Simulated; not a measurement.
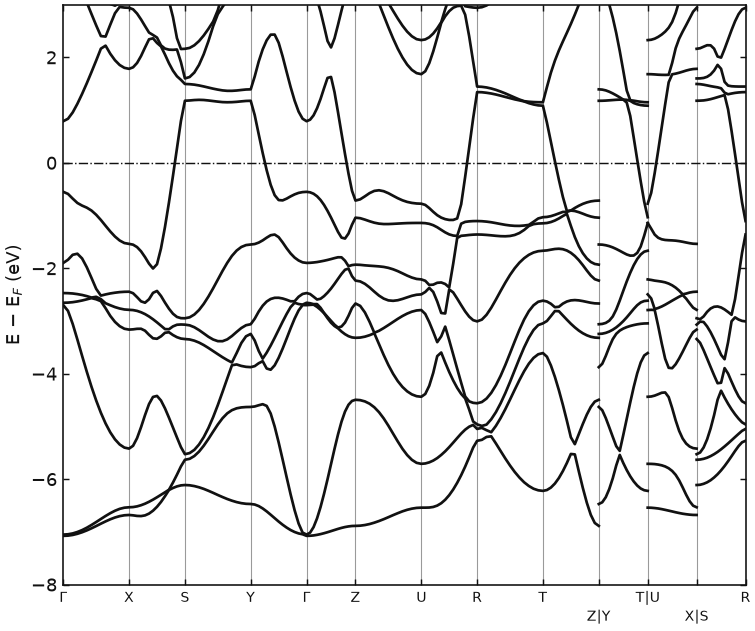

Band structure of MgS3, space group Pmm2 (No. 25), 4 atoms in the cell (a = 4.32 Å, b = 4.93 Å, c = 3.66 Å, α = 90.00°, β = 90.00°, γ = 90.00°). Method: PBEsol, built-in PAW, no spin polarisation, no spin-orbit coupling, 5×5×6 k mesh, 420 eV cutoff, Fermi-Dirac smearing of 0.05 eV. Energies are counted from the Fermi level.

A metal: 2 bands cross the Fermi level along this path. Bands cross the Fermi level on X–S, Y–Γ, Γ–Z, U–R, T–Z, Y–T, U–X and S–R, and not on Γ–X, S–Y, Z–U and R–T. At T the nearest levels lie 1.03 eV below and 1.08 eV above the Fermi level.

The PAW data sets were made with another functional. A semilocal functional can make such a compound a metal by letting its bands overlap. The k mesh is thin for a metal, so its Fermi level is uncertain. The cell is under a strain of +2 % (biaxial). The cell is at −4 GPa in this functional. The cell comes from a database of computed structures, and whether it is the stable form of this composition wasn't checked. In reduced coordinates of the cell that was run, X is (0, 0, 0.5), S is (0.5, 0, 0.5), Y is (0.5, 0, 0), Z is (0, 0.5, 0), U is (0, 0.5, 0.5), R is (0.5, 0.5, 0.5) and T is (0.5, 0.5, 0).

The PBEsol band structure behind this (4 atoms in its input) took 4.8 s on 2 threads of Intel Xeon 6975P-C (Granite Rapids), with a peak memory of 0.42 GiB. Command: `dft run input.yaml --threads 2 --pin off --max-ram 5632MiB --backend cpu --events-out ev --progress --plain --runs-dir out`. The host was shared, and the program was a development build.
